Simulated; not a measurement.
# CH₄Cl₂O₃W: a spread of methods and bases

Aim: run CH₄Cl₂O₃W under a spread of inputs, and see what each costs and gives.

Computed with an electronic-structure code, Gaussian basis. Level: the settings change from run to run.

**1. The geometry**

An earlier PBE0-D4 in a triple-zeta def2 set relaxation fixed the geometry. W takes a core potential in def2 sets; no spin-orbit term is included.

SMILES `C[O][W](=[O])([OH])([Cl])[Cl]`, 11 atoms, charge 0, spin multiplicity 1.

Atoms are counted from 1 here; the program's logs count them from 0.

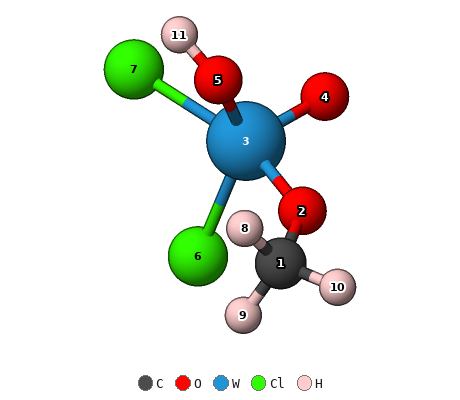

The structure; carbon dark grey, oxygen red, tungsten blue, chlorine green, hydrogen pink; atoms are numbered from 1 in the order of the file.

Geometry (Å):

```xyz
11
charge 0, multiplicity 1
C     0.23313   -0.87788    1.65812
O    -0.57021   -0.04493    0.86623
W    -0.38822    0.82263   -0.75278
O    -1.92808    1.46154   -0.96984
O    -0.24020   -0.92724   -1.48753
Cl    0.98236    2.36806    0.27407
Cl    0.60493    1.48388   -2.75881
H     0.58767   -1.72193    1.05857
H     1.09070   -0.30868    2.03175
H    -0.36002   -1.24207    2.49742
H    -0.01206   -1.01339   -2.41719
```

**2. BLYP/def2-TZVPP**

Options: relativity set to scalar.

in.yaml

```yaml
crystal:
  periodic: [false, false, false]
  atoms:
    - {symbol: C, position_ang: [0.233134, -0.877879, 1.658120]}
    - {symbol: O, position_ang: [-0.570212, -0.044930, 0.866231]}
    - {symbol: W, position_ang: [-0.388221, 0.822634, -0.752776]}
    - {symbol: O, position_ang: [-1.928083, 1.461535, -0.969844]}
    - {symbol: O, position_ang: [-0.240202, -0.927244, -1.487529]}
    - {symbol: Cl, position_ang: [0.982357, 2.368064, 0.274074]}
    - {symbol: Cl, position_ang: [0.604929, 1.483876, -2.758809]}
    - {symbol: H, position_ang: [0.587670, -1.721928, 1.058568]}
    - {symbol: H, position_ang: [1.090700, -0.308680, 2.031749]}
    - {symbol: H, position_ang: [-0.360018, -1.242067, 2.497419]}
    - {symbol: H, position_ang: [-0.012064, -1.013391, -2.417193]}
basis:
  gaussian: {orbitals: def2-TZVPP}
hamiltonian: {xc: {name: BLYP}, pseudopotentials: {relativity: scalar}}
```

Started as:

```bash
> dft run in.yaml --threads 4 --pin off --events-out ev --progress --plain --max-ram 66560MiB --backend cuda --devices 0, --max-vram 37GiB
```

Output:

```text
Functional definition: BLYP
  name "BLYP"
  cite "Becke, Phys. Rev. A 38, 3098 (1988) doi:10.1103/PhysRevA.38.3098"
  cite "Lee, Yang & Parr, Phys. Rev. B 37, 785 (1988) doi:10.1103/PhysRevB.37.785"
  parameter beta = 0.0042
  parameter a = 0.04918
  parameter b = 0.132
  parameter c = 0.2533
  parameter d = 0.349
  exchange = b88_x(beta = beta)
  correlation = lyp_c(a = a, b = b, c = c, d = d)
1792 factors; their error is unknown
mean field evaluation 1: about -34169.7759 eV, gradient 1.2e2 eV
mean field evaluation 2: about -33822.1348 eV, gradient 3.9e2 eV
mean field evaluation 4: about -34181.2231 eV, gradient 9.5e1 eV
mean field evaluation 8: about -34196.2424 eV, gradient 2.9e0 eV
mean field evaluation 16: about -34196.2216 eV, gradient 8.4e-2 eV
mean field -34196.22160087 eV, -1256.6879648004 hartree, gradient 1.9e-5 eV, S^2 0.000000; 0 other end points of the search recorded, 0 dependent functions left out
reference -34196.22202288 eV, -1256.6879803092 hartree; 41, 41 occupied and 279, 279 virtual orbitals, 1792 factors
Total energy: -34196.22202288 eV, -1256.6879803092 hartree
Relativity: scalar
```

Wall time 5 s (1 × H100 (card shared with other runs) with 4 threads of AMD EPYC 7R13, shared host); peak host memory 0.84 GiB.

**3. CAM-B3LYP/def2-TZVPD**

Set apart from the defaults: charge -1, multiplicity 2, atoms shaken by 0.08 Å, D3(BJ) with three-body dispersion.

in.yaml

```yaml
crystal:
  periodic: [false, false, false]
  atoms:
    - {symbol: C, position_ang: [0.238669, -0.893403, 1.716020]}
    - {symbol: O, position_ang: [-0.544493, 0.056904, 0.904765]}
    - {symbol: W, position_ang: [-0.195749, 0.859482, -0.738233]}
    - {symbol: O, position_ang: [-1.920961, 1.478834, -1.136206]}
    - {symbol: O, position_ang: [-0.240324, -0.878309, -1.478565]}
    - {symbol: Cl, position_ang: [0.968622, 2.372313, 0.314210]}
    - {symbol: Cl, position_ang: [0.617863, 1.410860, -2.855181]}
    - {symbol: H, position_ang: [0.550284, -1.732677, 0.952751]}
    - {symbol: H, position_ang: [1.043777, -0.368667, 2.057650]}
    - {symbol: H, position_ang: [-0.554723, -1.270710, 2.555191]}
    - {symbol: H, position_ang: [0.135129, -1.035418, -2.369014]}
basis:
  gaussian: {orbitals: def2-TZVPD}
total_charge: -1
magnetization: {spin_polarized: true, initial_magnetization: 1}
hamiltonian: {xc: {name: CAM-B3LYP}, dispersion: d3bjatm}
output: {forces: true}
```

The command is unchanged.

Output, shortened:

```text
Functional definition: CAM-B3LYP
  name "CAM-B3LYP"
  cite "Yanai, Tew & Handy, Chem. Phys. Lett. 393, 51 (2004) doi:10.1016/j.cplett.2004.06.011"
  cite "Iikura, Tsuneda, Yanai & Hirao, J. Chem. Phys. 115, 3540 (2001) doi:10.1063/1.1383587"
  cite "Becke, Phys. Rev. A 38, 3098 (1988) doi:10.1103/PhysRevA.38.3098"
  cite "Lee, Yang & Parr, Phys. Rev. B 37, 785 (1988) doi:10.1103/PhysRevB.37.785"
  cite "Vosko, Wilk & Nusair, Can. J. Phys. 58, 1200 (1980) doi:10.1139/p80-159"
[...]
  # Exact exchange under (alpha + beta erf(omega r))/r, Becke's under what is left of 1/r.
[...]
1915 factors; their error is unknown
600 factors; integrals over basis functions are off by at most 3.7e-5 eV
[...]
mean field -34121.71141901 eV, -1253.9497661219 hartree, gradient 2.4e-5 eV, S^2 0.755678; 4 other end points of the search recorded, 0 dependent functions left out
[...]
Atom 1 at    -0.544493     0.056904     0.904765 Å, force     1.090370    -2.385767     3.574609 eV/Å
Atom 2 at    -0.195749     0.859482    -0.738233 Å, force   -10.210851     1.845983    -4.966340 eV/Å
Atom 3 at    -1.920961     1.478834    -1.136206 Å, force     5.611943    -1.592095     1.736846 eV/Å
Atom 4 at    -0.240324    -0.878309    -1.478565 Å, force     1.106996    -2.410168    -0.663460 eV/Å
Atom 5 at     0.968622     2.372313     0.314210 Å, force     2.543218     2.624453     1.876362 eV/Å
Atom 6 at     0.617863     1.410860    -2.855181 Å, force     1.257500     0.469639    -1.132037 eV/Å
Atom 7 at     0.550284    -1.732677     0.952751 Å, force    -0.480098     1.145687     1.880701 eV/Å
Atom 8 at     1.043777    -0.368667     2.057650 Å, force     2.254554     1.045672     1.463362 eV/Å
Atom 9 at    -0.554723    -1.270710     2.555191 Å, force     2.398110     0.633761    -1.841570 eV/Å
Atom 10 at     0.135129    -1.035418    -2.369014 Å, force    -0.380209     0.422002     0.667722 eV/Å
Dipole moment:     0.621195    -0.583440     0.488282 e Å
```

It took 10 s on 1 × H100 (card shared with other runs) with 4 threads of AMD EPYC 7R13, shared host; peak host memory 1 GiB.

Largest force 11.504 eV/Å, ⟨S²⟩ 0.756.

**4. PBE/def2-TZVPD**

Set apart from the defaults: density fitting with def2-universal-jkfit.

in.yaml

```yaml
crystal:
  periodic: [false, false, false]
  atoms:
    - {symbol: C, position_ang: [0.233134, -0.877879, 1.658120]}
    - {symbol: O, position_ang: [-0.570212, -0.044930, 0.866231]}
    - {symbol: W, position_ang: [-0.388221, 0.822634, -0.752776]}
    - {symbol: O, position_ang: [-1.928083, 1.461535, -0.969844]}
    - {symbol: O, position_ang: [-0.240202, -0.927244, -1.487529]}
    - {symbol: Cl, position_ang: [0.982357, 2.368064, 0.274074]}
    - {symbol: Cl, position_ang: [0.604929, 1.483876, -2.758809]}
    - {symbol: H, position_ang: [0.587670, -1.721928, 1.058568]}
    - {symbol: H, position_ang: [1.090700, -0.308680, 2.031749]}
    - {symbol: H, position_ang: [-0.360018, -1.242067, 2.497419]}
    - {symbol: H, position_ang: [-0.012064, -1.013391, -2.417193]}
basis:
  gaussian: {orbitals: def2-TZVPD, fitting: {mean_field: def2-universal-jkfit}}
hamiltonian: {xc: {name: PBE}}
output: {forces: true}
```

The command is unchanged.

Output, shortened:

```text
Functional definition: PBE
  name "PBE"
  cite "Perdew, Burke & Ernzerhof, Phys. Rev. Lett. 77, 3865 (1996) doi:10.1103/PhysRevLett.77.3865"
  parent pbe
[...]
861 factors; integrals over basis functions are off by at most 8.8e-1 eV
[...]
mean field -34108.43483625 eV, -1253.4618607045 hartree, gradient 8.1e-5 eV, S^2 0.000000; 0 other end points of the search recorded, 0 dependent functions left out
[...]
reference -34108.43491991 eV, -1253.4618637793 hartree; 41, 41 occupied and 287, 287 virtual orbitals, 861 factors
Total energy: -34108.43491991 eV, -1253.4618637793 hartree
Atom 0 at     0.233134    -0.877879     1.658120 Å, force     0.047864    -0.097392     0.126093 eV/Å
Atom 1 at    -0.570212    -0.044930     0.866231 Å, force    -0.341432    -0.177786     0.494364 eV/Å
Atom 2 at    -0.388221     0.822634    -0.752776 Å, force     1.203617     0.170123    -0.242529 eV/Å
Atom 3 at    -1.928083     1.461535    -0.969844 Å, force    -1.462974     0.595139    -0.191965 eV/Å
Atom 4 at    -0.240202    -0.927244    -1.487529 Å, force    -0.120960    -0.608065     0.301800 eV/Å
Atom 5 at     0.982357     2.368064     0.274074 Å, force     0.212581     0.265584     0.181804 eV/Å
Atom 6 at     0.604929     1.483876    -2.758809 Å, force     0.118727     0.098026    -0.295695 eV/Å
Atom 7 at     0.587670    -1.721928     1.058568 Å, force     0.105537    -0.209931    -0.132292 eV/Å
Atom 8 at     1.090700    -0.308680     2.031749 Å, force     0.220796     0.123065     0.093721 eV/Å
Atom 9 at    -0.360018    -1.242067     2.497419 Å, force    -0.129631    -0.103851     0.219881 eV/Å
Atom 10 at    -0.012064    -1.013391    -2.417193 Å, force     0.145875    -0.054911    -0.555182 eV/Å
Dipole moment:     0.241564    -0.631129     0.373567 e Å
```

It took 4.3 s on 1 × H100 (card shared with other runs) with 4 threads of AMD EPYC 7R13, shared host; peak host memory 0.81 GiB.

Largest force 1.591 eV/Å, dipole 3.71 D.

**5. RPA/def2-SVP**

in.yaml, as its differences from that of step 4:

```diff
@@ -15,4 +15,4 @@
 basis:
-  gaussian: {orbitals: def2-TZVPD, fitting: {mean_field: def2-universal-jkfit}}
-hamiltonian: {xc: {name: PBE}}
-output: {forces: true}
+  gaussian: {orbitals: def2-SVP}
+hamiltonian: {xc: {name: PBE0}}
+correlation: {method: rpa}
```

Started as:

```bash
> dft run in.yaml --threads 4 --pin off --events-out ev --progress --plain --max-ram 66560MiB --backend cpu
```

Output, shortened:

```text
Functional definition: PBE0
  name "PBE0"
  cite "Adamo & Barone, J. Chem. Phys. 110, 6158 (1999) doi:10.1063/1.478522"
  cite "Perdew, Burke & Ernzerhof, Phys. Rev. Lett. 77, 3865 (1996) doi:10.1103/PhysRevLett.77.3865"
  parent pbe
[...]
1374 factors; integrals over basis functions are off by at most 1.2e-3 eV
[...]
mean field -34090.43847231 eV, -1252.8005065282 hartree, gradient 3.0e-6 eV, S^2 0.000000; 0 other end points of the search recorded, 0 dependent functions left out
14 core orbitals not correlated: weight in the atoms' cores, before any rotation towards them, 1.000 or more for the frozen orbitals, at most 0.000 for the correlated occupied ones
reference -34007.84250090 eV, -1249.7651605646 hartree; 27, 27 occupied and 103, 103 virtual orbitals, 1374 factors
Total energy: -34057.08653875 eV, -1251.5748455767 hartree
```

It took 5 s on 4 threads of AMD EPYC 7R13, shared host; peak memory 0.45 GiB.

**6. B3LYP/def2-mTZVP**

Options: atoms shaken by 0.08 Å, D3(BJ) with three-body dispersion, relativity set to none, the search for lower states set to off.

in.yaml

```yaml
crystal:
  periodic: [false, false, false]
  atoms:
    - {symbol: C, position_ang: [0.335431, -0.840932, 1.553353]}
    - {symbol: O, position_ang: [-0.598761, 0.039378, 0.897921]}
    - {symbol: W, position_ang: [-0.386082, 0.857889, -0.690704]}
    - {symbol: O, position_ang: [-2.008439, 1.410965, -1.012392]}
    - {symbol: O, position_ang: [-0.292461, -0.865195, -1.639636]}
    - {symbol: Cl, position_ang: [0.869033, 2.345399, 0.066654]}
    - {symbol: Cl, position_ang: [0.546206, 1.486201, -2.713988]}
    - {symbol: H, position_ang: [0.562499, -1.703260, 1.114526]}
    - {symbol: H, position_ang: [1.255574, -0.168168, 2.200669]}
    - {symbol: H, position_ang: [-0.317422, -1.173957, 2.418018]}
    - {symbol: H, position_ang: [-0.099243, -1.093665, -2.393530]}
basis:
  gaussian: {orbitals: def2-mTZVP}
hamiltonian: {xc: {name: B3LYP}, dispersion: d3bjatm, pseudopotentials: {relativity: none}}
scf: {lower_state_search: off}
output: {forces: true}
```

Launched as before.

Output, shortened:

```text
Functional definition: B3LYP
  name "B3LYP"
  cite "Stephens, Devlin, Chabalowski & Frisch, J. Phys. Chem. 98, 11623 (1994) doi:10.1021/j100096a001"
  cite "Becke, Phys. Rev. A 38, 3098 (1988) doi:10.1103/PhysRevA.38.3098"
  cite "Lee, Yang & Parr, Phys. Rev. B 37, 785 (1988) doi:10.1103/PhysRevB.37.785"
  cite "Vosko, Wilk & Nusair, Can. J. Phys. 58, 1200 (1980) doi:10.1139/p80-159"
[...]
1734 factors; integrals over basis functions are off by at most 9.7e-4 eV
[...]
mean field -34121.28004653 eV, -1253.9339134756 hartree, gradient 9.8e-6 eV, S^2 0.000000; 0 other end points of the search recorded, 0 dependent functions left out
[...]
reference -34121.28035436 eV, -1253.9339247881 hartree; 41, 41 occupied and 142, 142 virtual orbitals, 1734 factors
Total energy: -34121.93974089 eV, -1253.9581567962 hartree
[...]
Atom 2 at    -0.386082     0.857889    -0.690704 Å, force    -6.392568    -3.449768    -6.302810 eV/Å
Atom 3 at    -2.008439     1.410965    -1.012392 Å, force     2.051306    -0.139290     0.884277 eV/Å
Atom 4 at    -0.292461    -0.865195    -1.639636 Å, force    -3.561003     3.717941    14.580528 eV/Å
Atom 5 at     0.869033     2.345399     0.066654 Å, force     3.505736     4.547138     2.873782 eV/Å
Atom 6 at     0.546206     1.486201    -2.713988 Å, force     0.828177     0.504974    -1.788116 eV/Å
Atom 7 at     0.562499    -1.703260     1.114526 Å, force     1.538870    -2.912853    -2.838802 eV/Å
Atom 8 at     1.255574    -0.168168     2.200669 Å, force    -2.361933    -2.017949    -2.569546 eV/Å
Atom 9 at    -0.317422    -1.173957     2.418018 Å, force     1.000340     0.140931    -0.529572 eV/Å
Atom 10 at    -0.099243    -1.093665    -2.393530 Å, force     3.490150    -3.229004   -12.889905 eV/Å
Dipole moment:     0.462364    -0.504362     0.706650 e Å
Checks for a lower state left out: stability, starts, cluster_reference, orbital_swaps, neighbouring_geometries, increment
```

Wall time 3.8 s (4 threads of AMD EPYC 7R13, shared host); peak memory 0.54 GiB.

Largest force 15.463 eV/Å, dipole 4.72 D.

(Continued in part 2 of 2.)
